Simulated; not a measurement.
# LiF: reading a Seebeck plot

Griceite (LiF) (space group Fm3̄m, No. 225), with a = 4.028 Å. Bands from Quantum ESPRESSO (PBE, 24 × 24 × 24 k-points) were interpolated to a fine mesh. The Boltzmann equation is solved for rigid bands with a constant relaxation time τ.

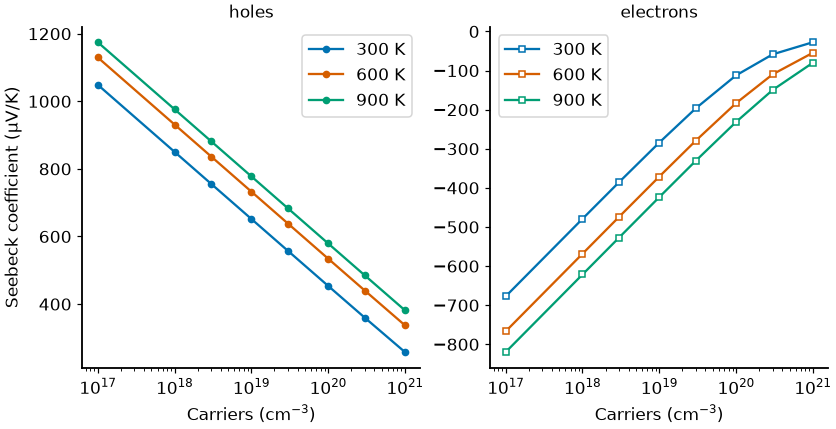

## Questions

1. Which carriers give the larger |S| at 300 K and 10²⁰ cm⁻³?
2. What is S of holes at 10¹⁹ cm⁻³ and 300 K?
3. What does heating to 900 K do to it?
4. Why does |S| fall with doping?

## Answers

1. Holes: 454 µV/K against 112 µV/K.
2. About 652 µV/K.
3. |S| rises to 778 µV/K.
4. More carriers bring the Fermi level closer to the band of the holes or into it, so that each carries less energy relative to the Fermi level.

A crystal with so wide a gap can hardly be doped like this; the curves show what its bands alone would give.

Values given without a source come from calculations.

Wall times in the study that this comes from, which may hold more runs than are used here (PBE, LiF, 2 atoms), on shared hosts:

| program | run | k-mesh | cutoff | dense mesh | hardware | runs | wall time |
| --- | --- | --- | --- | --- | --- | --- | --- |
| Quantum ESPRESSO's pw.x | SCF | 10×10×10 | 84 Ry | – | 8 MPI ranks of Arm Neoverse V2 | 1 | 1.4 s |
| Quantum ESPRESSO's pw.x | states at fixed density | 24×24×24 | 84 Ry | 24×24×24 | 8 MPI ranks of Arm Neoverse V2 | 1 | 4.6 s |
| Quantum ESPRESSO's pw.x | bands at fixed density | – | 84 Ry | – | 8 MPI ranks of Arm Neoverse V2 | 9 | 0.79 to 1.6 s each |
| BoltzTraP2 | BoltzTraP2 interpolation and integration | – | – | 24×24×24 | 8 threads of Arm Neoverse V2 | 1 | 6.5 s |
| Quantum ESPRESSO's pw.x | SCF | 8×8×8 | 84 Ry | – | 8 MPI ranks of Arm Neoverse V2 | 6 | 1.2 to 1.6 s each |
| Quantum ESPRESSO's pw.x | SCF | 10×10×10 | 60 Ry | – | 8 MPI ranks of Arm Neoverse V2 | 1 | 1.6 s |
| Quantum ESPRESSO's pw.x | states at fixed density | 24×24×24 | 60 Ry | 24×24×24 | 8 MPI ranks of Arm Neoverse V2 | 1 | 5.8 s |
| Quantum ESPRESSO's pw.x | bands at fixed density | – | 60 Ry | – | 8 MPI ranks of Arm Neoverse V2 | 3 | 1.1 to 2.1 s each |

Each time is that of one step. Some steps read the files of earlier runs, which need not all be listed here.

[This study's Quantum ESPRESSO runs used version 7.5.]
